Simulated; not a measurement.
# BGeN (triplet): one geometry, many settings

Aim: run BGeN (triplet) at one geometry under a spread of methods and options, and see what each costs and gives.

Computed with an electronic-structure code, Gaussian basis. Level: the settings change from run to run.

19 further runs of the same task are left out: 9 that didn't finish, 10 set aside as unsound or not needed.

## Step 1: What is computed

The geometry is a PBE0/def2-TZVP stationary point (not a proven minimum) of the parent state, kept for this charge and spin. No spin-orbit coupling is included. The filled d shell of Ge may be among the frozen orbitals whatever the setting's name suggests; the logs give the count.

3 atoms, charge 0, spin multiplicity 3.

Atoms are counted from 1 here; the program's logs count them from 0.

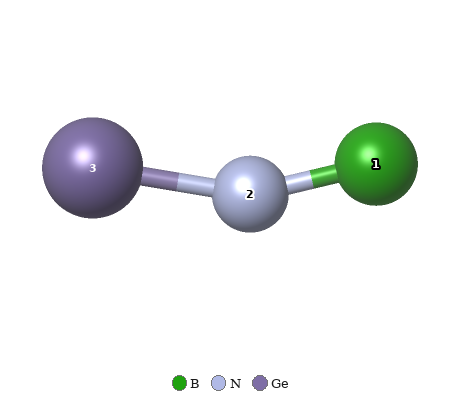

The geometry (boron green, nitrogen light blue, germanium purple); atoms are numbered from 1 in the order of the file.

## Step 2: CASSCF(10,7)/cc-pVDZ

Input file in.yaml:

```yaml
crystal:
  periodic: [false, false, false]
  atoms:
    - {symbol: B, position_ang: [0.000000, -0.166299, 1.432524]}
    - {symbol: N, position_ang: [0.000000, 0.193885, 0.118033]}
    - {symbol: Ge, position_ang: [0.000000, -0.027586, -1.550557]}
basis:
  gaussian: {orbitals: cc-pVDZ, point_charges: [{charge: -1.00, position_ang: [2.622, -0.560, -0.588]}]}
magnetization: {spin_polarized: false, initial_magnetization: 2}
correlation: {active_space: {window: {electrons: 10, orbitals: 7}}}
output: {forces: true}
```

Launch:

```
$ dft run in.yaml --threads 1 --pin off --events-out ev --progress --plain --max-ram 2393MiB
```

Log:

```text
Functional definition: HF
  name "HF"
  cite "Fock, Z. Phys. 61, 126 (1930) doi:10.1007/BF01340294"
  parent pbe
  exchange = exact_x
  correlation = 0
598 factors; integrals over basis functions are off by at most 9.5e-4 eV
mean field evaluation 1: about -58620.6269 eV, gradient 2.9e1 eV
mean field evaluation 2: about -58620.7173 eV, gradient 3.0e1 eV
mean field evaluation 4: about -58623.7532 eV, gradient 5.8e0 eV
mean field evaluation 8: about -58624.1350 eV, gradient 9.9e-1 eV
mean field evaluation 16: about -58624.1453 eV, gradient 2.8e-6 eV
mean field evaluation 32: about -58624.1439 eV, gradient 2.3e-1 eV
mean field evaluation 64: about -58623.0304 eV, gradient 5.8e-2 eV
mean field evaluation 96: about -58623.6053 eV, gradient 5.8e-1 eV
mean field -58624.14530868 eV, -2154.3976032212 hartree, gradient 3.5e-6 eV, S^2 2.000000; 8 other end points of the search recorded, 0 dependent functions left out
reference -58624.14530868 eV, -2154.3976032212 hartree; 23, 21 occupied and 32, 34 virtual orbitals, 598 factors
state -58625.12648861 eV, -2154.4336609184 hartree
the calculation of the forces begins
Total energy: -58625.12648861 eV, -2154.4336609184 hartree
Atom 0 at     0.000000    -0.166299     1.432524 Å, force     0.413544     1.526869    -4.373570 eV/Å
Atom 1 at     0.000000     0.193885     0.118033 Å, force    -0.964073    -1.204578     7.958454 eV/Å
Atom 2 at     0.000000    -0.027586    -1.550557 Å, force     1.365195    -0.384405    -3.142790 eV/Å
Dipole moment:     0.414696    -0.194016     0.102014 e Å
```

Run time: 18 s. Hardware: 1 thread of Intel Xeon at 2.50GHz, shared host.

From the report: 441 determinants; active occupations 2.00, 2.00, 1.99, 1.90, 1.01, 1.00, 0.10.

## Step 3: BCCD(T)/cc-pVDZ

Input file in.yaml:

```yaml
crystal:
  periodic: [false, false, false]
  atoms:
    - {symbol: B, position_ang: [0.000000, -0.166299, 1.432524]}
    - {symbol: N, position_ang: [0.000000, 0.193885, 0.118033]}
    - {symbol: Ge, position_ang: [0.000000, -0.027586, -1.550557]}
basis:
  gaussian: {orbitals: cc-pVDZ}
magnetization: {spin_polarized: true, initial_magnetization: 2}
hamiltonian: {xc: {name: r2SCAN}}
correlation: {method: bccd_t, electrons: outside_noble_gas}
```

Same command.

Log, shortened:

```text
Functional definition: r2SCAN
  name "r2SCAN"
  cite "Furness, Kaplan, Ning, Perdew & Sun, J. Phys. Chem. Lett. 11, 8208 (2020) doi:10.1021/acs.jpclett.0c02405"
  cite "Furness, Kaplan, Ning, Perdew & Sun, J. Phys. Chem. Lett. 11, 9248 (2020) doi:10.1021/acs.jpclett.0c03077"
  parent r2scan
[...]
598 factors; integrals over basis functions are off by at most 9.5e-4 eV
[...]
mean field -58678.91807073 eV, -2156.4104651001 hartree, gradient 9.9e-6 eV, S^2 2.042445; 5 other end points of the search recorded, 0 dependent functions left out
16 core orbitals not correlated: weight in the atoms' cores, before any rotation towards them, 0.995 or more for the frozen orbitals, at most 0.004 for the correlated occupied ones
reference -58623.13978517 eV, -2154.3606509138 hartree; 7, 5 occupied and 32, 34 virtual orbitals, 598 factors
second order -8.00176154 eV of doubles, -0.33564123 eV of singles
cycle   1  -7.87500177 eV  change    4.6e-1 eV  update   1.1e-1
[...]
cycle  14  -8.31802058 eV  change   -9.6e-6 eV  update   9.0e-6
perturbative correction -0.42500549 eV, -0.0156186638 hartree
Total energy: -58631.88281124 eV, -2154.6819511956 hartree
```

Wall time 26 s (1 thread of Intel Xeon at 2.50GHz, shared host).

From the report: ⟨S²⟩ of the determinant 2.042 (pure triplet: 2.00); correlation -8.7430 eV; largest double amplitude 0.07.

## Step 4: MP2 on UHF/STO-3G

Edit in.yaml of step 3 so:

```diff
@@ -7,5 +7,4 @@
 basis:
-  gaussian: {orbitals: cc-pVDZ}
+  gaussian: {orbitals: STO-3G}
 magnetization: {spin_polarized: true, initial_magnetization: 2}
-hamiltonian: {xc: {name: r2SCAN}}
-correlation: {method: bccd_t, electrons: outside_noble_gas}
+correlation: {method: mp2, electrons: outside_noble_gas}
```

The command is unchanged.

Log, shortened:

```text
Functional definition: HF
  name "HF"
  cite "Fock, Z. Phys. 61, 126 (1930) doi:10.1007/BF01340294"
  parent pbe
[...]
307 factors; integrals over basis functions are off by at most 5.5e-5 eV
[...]
mean field -57953.86459031 eV, -2129.7652411537 hartree, gradient 2.7e-6 eV, S^2 2.339904; 10 other end points of the search recorded, 0 dependent functions left out
16 core orbitals not correlated, not the lowest: weight in the atoms' cores, before any rotation towards them, 0.518 or more for the frozen orbitals, at most 0.461 for the correlated occupied ones
reference -57953.86459031 eV, -2129.7652411537 hartree; 7, 5 occupied and 5, 7 virtual orbitals, 307 factors
second order -2.86340388 eV of doubles, -0.00000000 eV of singles
Total energy: -57956.72799419 eV, -2129.8704693052 hartree
```

It took 6 s on 1 thread of Intel Xeon at 2.50GHz, shared host.

From the report: ⟨S²⟩ of the determinant 2.340 (pure triplet: 2.00).

## Step 5: NEVPT4(SD)(10,6)/STO-3G

Edit in.yaml of step 4 so:

```diff
@@ -8,3 +8,4 @@
   gaussian: {orbitals: STO-3G}
-magnetization: {spin_polarized: true, initial_magnetization: 2}
-correlation: {method: mp2, electrons: outside_noble_gas}
+magnetization: {spin_polarized: false, initial_magnetization: 2}
+hamiltonian: {pseudopotentials: {relativity: none}}
+correlation: {method: fic_nevpt4_sd, electrons: outside_noble_gas, active_space: {window: {electrons: 10, orbitals: 6}}}
```

Launched as before.

Log, shortened:

```text
Functional definition: HF
  name "HF"
  cite "Fock, Z. Phys. 61, 126 (1930) doi:10.1007/BF01340294"
  parent pbe
[...]
307 factors; integrals over basis functions are off by at most 5.5e-5 eV
[...]
mean field -57953.05307635 eV, -2129.7354185655 hartree, gradient 2.1e-6 eV, S^2 2.000000; 12 other end points of the search recorded, 0 dependent functions left out
reference -57953.05307635 eV, -2129.7354185655 hartree; 23, 21 occupied and 5, 7 virtual orbitals, 307 factors
state -57953.05726847 eV, -2129.7355726231 hartree
state -57953.05726847 eV, -2129.7355726231 hartree; corrected -57957.38760039 eV, -2129.8947093860 hartree
state -57951.11037676 eV, -2129.6640256726 hartree
state -57951.11037676 eV, -2129.6640256726 hartree; corrected -57953.93347803 eV, -2129.7677727306 hartree
state -57953.05726847 eV, -2129.7355726231 hartree; corrected -57957.38760039 eV, -2129.8947093860 hartree
WARN: 2 active orbitals are nearly empty or full. The corrections depend on them more than the energy does, and are more stable in an active space without them
Total energy: -57957.38760039 eV, -2129.8947093860 hartree
```

Wall time 14 s (1 thread of Intel Xeon at 2.50GHz, shared host).

From the report: 16 determinants; active occupations 2.00, 2.00, 2.00, 2.00, 1.00, 1.00. The report marks this result as in doubt.

## Step 6: CCSD on UHF/6-31G

Input file in.yaml:

```yaml
crystal:
  periodic: [false, false, false]
  atoms:
    - {symbol: B, position_ang: [0.000000, -0.166299, 1.432524]}
    - {symbol: N, position_ang: [0.000000, 0.193885, 0.118033]}
    - {symbol: Ge, position_ang: [0.000000, -0.027586, -1.550557]}
basis:
  gaussian: {orbitals: 6-31G}
magnetization: {spin_polarized: true, initial_magnetization: 2}
correlation: {method: ccsd, electrons: outside_noble_gas}
output: {forces: true}
```

Same command.

Log, shortened:

```text
Functional definition: HF
  name "HF"
  cite "Fock, Z. Phys. 61, 126 (1930) doi:10.1007/BF01340294"
  parent pbe
[...]
511 factors; integrals over basis functions are off by at most 4.6e-4 eV
[...]
mean field -58614.95392546 eV, -2154.0598261180 hartree, gradient 4.6e-6 eV, S^2 2.223766; 18 other end points of the search recorded, 0 dependent functions left out
determinant -58614.95392546 eV, -2154.0598261180 hartree, with singles and doubles -58620.21886168 eV, -2154.2533089552 hartree
determinant -58614.87781255 eV, -2154.0570290201 hartree, with singles and doubles -58620.14765937 eV, -2154.2506923188 hartree
determinant -58612.61264858 eV, -2153.9737857794 hartree, with singles and doubles -58617.35417763 eV, -2154.1480337581 hartree
determinant -58612.60196541 eV, -2153.9733931804 hartree, with singles and doubles -58617.31066486 eV, -2154.1464346933 hartree
[...]
determinant -58614.87781255 eV, -2154.0570290201 hartree, with singles and doubles -58620.15514174 eV, -2154.2509672906 hartree
16 core orbitals not correlated: weight in the atoms' cores, before any rotation towards them, 0.991 or more for the frozen orbitals, at most 0.008 for the correlated occupied ones
reference -58614.95392546 eV, -2154.0598261180 hartree; 7, 5 occupied and 24, 26 virtual orbitals, 511 factors
second order -4.67134571 eV of doubles, -0.00000000 eV of singles
cycle   1  -5.27227727 eV  change    8.0e-7 eV  update   1.7e-6
[...]
cycle   8  -5.27227668 eV  change   -3.5e-8 eV  update   3.5e-8
[...]
Total energy: -58620.22620214 eV, -2154.2535787124 hartree
Atom 0 at     0.000000    -0.166299     1.432524 Å, force     0.000000     1.058290    -2.686045 eV/Å
Atom 1 at     0.000000     0.193885     0.118033 Å, force    -0.000000    -0.715970     7.177979 eV/Å
Atom 2 at     0.000000    -0.027586    -1.550557 Å, force     0.000000    -0.342320    -4.491934 eV/Å
Dipole moment:    -0.000000    -0.113673     0.124691 e Å
```

Run time: 42 s. Hardware: 1 thread of Intel Xeon at 2.50GHz, shared host.

From the report: ⟨S²⟩ of the determinant 2.224 (pure triplet: 2.00); correlation -5.2723 eV; T1 0.042; largest double amplitude 0.07.

## Step 7: HF/STO-3G

Input file in.yaml:

```yaml
crystal:
  periodic: [false, false, false]
  atoms:
    - {symbol: B, position_ang: [0.000000, -0.166299, 1.432524]}
    - {symbol: N, position_ang: [0.000000, 0.193885, 0.118033]}
    - {symbol: Ge, position_ang: [0.000000, -0.027586, -1.550557]}
basis:
  gaussian: {orbitals: STO-3G}
magnetization: {spin_polarized: false, initial_magnetization: 2}
hamiltonian: {xc: hf}
output: {orbitals: {seedname: orbitals}}
```

Launched as before.

Log:

```text
Functional definition: HF
  name "HF"
  cite "Fock, Z. Phys. 61, 126 (1930) doi:10.1007/BF01340294"
  parent pbe
  exchange = exact_x
  correlation = 0
307 factors; integrals over basis functions are off by at most 5.5e-5 eV
mean field evaluation 1: about -57950.3763 eV, gradient 2.0e1 eV
mean field evaluation 2: about -57950.4149 eV, gradient 2.0e1 eV
mean field evaluation 4: about -57952.7901 eV, gradient 4.6e0 eV
mean field evaluation 8: about -57953.0558 eV, gradient 1.2e-1 eV
mean field evaluation 16: about -57953.0531 eV, gradient 4.9e-6 eV
mean field evaluation 32: about -57952.9764 eV, gradient 2.0e-1 eV
mean field evaluation 64: about -57950.2453 eV, gradient 1.1e1 eV
mean field evaluation 96: about -57952.9941 eV, gradient 9.2e-2 eV
mean field -57953.05307635 eV, -2129.7354185655 hartree, gradient 3.8e-6 eV, S^2 2.000000; 3 other end points of the search recorded, 0 dependent functions left out
reference -57953.05307635 eV, -2129.7354185655 hartree; 23, 21 occupied and 5, 7 virtual orbitals, 307 factors
Total energy: -57953.05307635 eV, -2129.7354185655 hartree
```

It took 1.4 s on 1 thread of Intel Xeon at 2.50GHz, shared host.

## Step 8: MP2 on ROHF/6-31G

Edit in.yaml of step 7 so:

```diff
@@ -7,5 +7,5 @@
 basis:
-  gaussian: {orbitals: STO-3G}
+  gaussian: {orbitals: 6-31G, point_charges: [{charge: 1.00, position_ang: [4.260, 0.617, -0.308]}]}
 magnetization: {spin_polarized: false, initial_magnetization: 2}
-hamiltonian: {xc: hf}
-output: {orbitals: {seedname: orbitals}}
+correlation: {method: mp2, electrons: all}
+output: {forces: true}
```

Same command.

Log, shortened:

```text
Functional definition: HF
  name "HF"
  cite "Fock, Z. Phys. 61, 126 (1930) doi:10.1007/BF01340294"
  parent pbe
[...]
511 factors; integrals over basis functions are off by at most 4.6e-4 eV
[...]
mean field -58614.79271185 eV, -2154.0539016270 hartree, gradient 2.4e-6 eV, S^2 2.000000; 5 other end points of the search recorded, 0 dependent functions left out
[...]
reference -58614.79271185 eV, -2154.0539016270 hartree; 23, 21 occupied and 24, 26 virtual orbitals, 511 factors
second order -10.98455960 eV of doubles, -0.07984104 eV of singles
[...]
Total energy: -58625.85711249 eV, -2154.4605108509 hartree
Atom 0 at     0.000000    -0.166299     1.432524 Å, force    -0.167755     1.047817    -2.785837 eV/Å
Atom 1 at     0.000000     0.193885     0.118033 Å, force     0.256726    -0.651647     7.613775 eV/Å
Atom 2 at     0.000000    -0.027586    -1.550557 Å, force     0.066522    -0.391450    -4.765669 eV/Å
Dipole moment:    -0.239510    -0.145194     0.205706 e Å
```

Run time: 10 s. Hardware: 1 thread of Intel Xeon at 2.50GHz, shared host.

## Step 9: MP2 on UHF/STO-3G

Input file in.yaml:

```yaml
crystal:
  periodic: [false, false, false]
  atoms:
    - {symbol: B, position_ang: [0.000000, -0.166299, 1.432524]}
    - {symbol: N, position_ang: [0.000000, 0.193885, 0.118033]}
    - {symbol: Ge, position_ang: [0.000000, -0.027586, -1.550557]}
basis:
  gaussian: {orbitals: STO-3G}
magnetization: {spin_polarized: true, initial_magnetization: 2}
correlation: {method: mp2, electrons: all}
output: {forces: true}
```

Same command.

Log, shortened:

```text
Functional definition: HF
  name "HF"
  cite "Fock, Z. Phys. 61, 126 (1930) doi:10.1007/BF01340294"
  parent pbe
[...]
307 factors; integrals over basis functions are off by at most 5.5e-5 eV
[...]
mean field -57953.86459031 eV, -2129.7652411537 hartree, gradient 2.7e-6 eV, S^2 2.339904; 10 other end points of the search recorded, 0 dependent functions left out
reference -57953.86459031 eV, -2129.7652411537 hartree; 23, 21 occupied and 5, 7 virtual orbitals, 307 factors
second order -2.96437311 eV of doubles, -0.00000000 eV of singles
[...]
Total energy: -57956.82896342 eV, -2129.8741798560 hartree
Atom 0 at     0.000000    -0.166299     1.432524 Å, force     0.000000     1.893420    -6.285469 eV/Å
Atom 1 at     0.000000     0.193885     0.118033 Å, force     0.000000    -2.330099     4.010747 eV/Å
Atom 2 at     0.000000    -0.027586    -1.550557 Å, force    -0.000000     0.436679     2.274722 eV/Å
Dipole moment:    -0.000000    -0.065487     0.139481 e Å
```

Run time: 6.5 s. Hardware: 1 thread of Intel Xeon at 2.50GHz, shared host.

From the report: ⟨S²⟩ of the determinant 2.340 (pure triplet: 2.00).

## Step 10: NEVPT2(4,3)/cc-pVDZ

Input file in.yaml:

```yaml
crystal:
  periodic: [false, false, false]
  atoms:
    - {symbol: B, position_ang: [0.000000, -0.166299, 1.432524]}
    - {symbol: N, position_ang: [0.000000, 0.193885, 0.118033]}
    - {symbol: Ge, position_ang: [0.000000, -0.027586, -1.550557]}
basis:
  gaussian: {orbitals: cc-pVDZ}
magnetization: {spin_polarized: false, initial_magnetization: 2}
correlation: {method: sc_nevpt2, electrons: outside_noble_gas, active_space: {window: {electrons: 4, orbitals: 3}}}
accuracy: high
```

The command is unchanged.

Log, shortened:

```text
Functional definition: HF
  name "HF"
  cite "Fock, Z. Phys. 61, 126 (1930) doi:10.1007/BF01340294"
  parent pbe
[...]
1115 factors; integrals over basis functions are off by at most 4.4e-9 eV
[...]
mean field -58623.49733585 eV, -2154.3737906588 hartree, gradient 1.3e-8 eV, S^2 2.000000; 13 other end points of the search recorded, 0 dependent functions left out
reference -58623.49733585 eV, -2154.3737906588 hartree; 23, 21 occupied and 32, 34 virtual orbitals, 1115 factors
state -58623.49733585 eV, -2154.3737906588 hartree
state -58623.49733585 eV, -2154.3737906588 hartree; corrected -58631.13914684 eV, -2154.6546220327 hartree
state -58621.70977109 eV, -2154.3080988655 hartree
state -58621.70977109 eV, -2154.3080988655 hartree; corrected -58628.02075921 eV, -2154.5400234013 hartree
state -58623.49733585 eV, -2154.3737906588 hartree; corrected -58631.13914684 eV, -2154.6546220327 hartree
WARN: 1 active orbitals are nearly empty or full. The corrections depend on them more than the energy does, and are more stable in an active space without them
Total energy: -58631.13914684 eV, -2154.6546220327 hartree
```

It took 76 s on 1 thread of Intel Xeon at 2.50GHz, shared host.

From the report: 4 determinants; active occupations 2.00, 1.00, 1.00. The report marks this result as in doubt.

## Step 11: The runs in one table

 † marks a result that the program doubts.

```tsv
level	correlated	functions	energy (eV)	time
CASSCF(10,7)/cc-pVDZ (beside a point charge)		55	-58625.1265	18 s
BCCD(T)/cc-pVDZ (on r2SCAN orbitals)	outside noble gas	55	-58631.8828	26 s
MP2 on UHF/STO-3G	outside noble gas	28	-57956.7280	6 s
NEVPT4(SD)(10,6)/STO-3G †	outside noble gas	28	-57957.3876	14 s
CCSD on UHF/6-31G	outside noble gas	47	-58620.2262	42 s
HF/STO-3G		28	-57953.0531	1.4 s
MP2 on ROHF/6-31G (beside a point charge)	all	47	-58625.8571	10 s
MP2 on UHF/STO-3G	all	28	-57956.8290	6.5 s
NEVPT2(4,3)/cc-pVDZ †	outside noble gas	55	-58631.1391	76 s
```

## Step 12: Results

| quantity | value |
| --- | --- |
| runs | 9 |
| quickest | HF/STO-3G, 1.4 s |
| slowest | NEVPT2(4,3)/cc-pVDZ †, 76 s |

Total energies in different bases, with other cores or another treatment of relativity can't be set against each other. NEVPT2(4,3)/cc-pVDZ † took 54 times as long as HF/STO-3G; the jobs differ in more than the method.
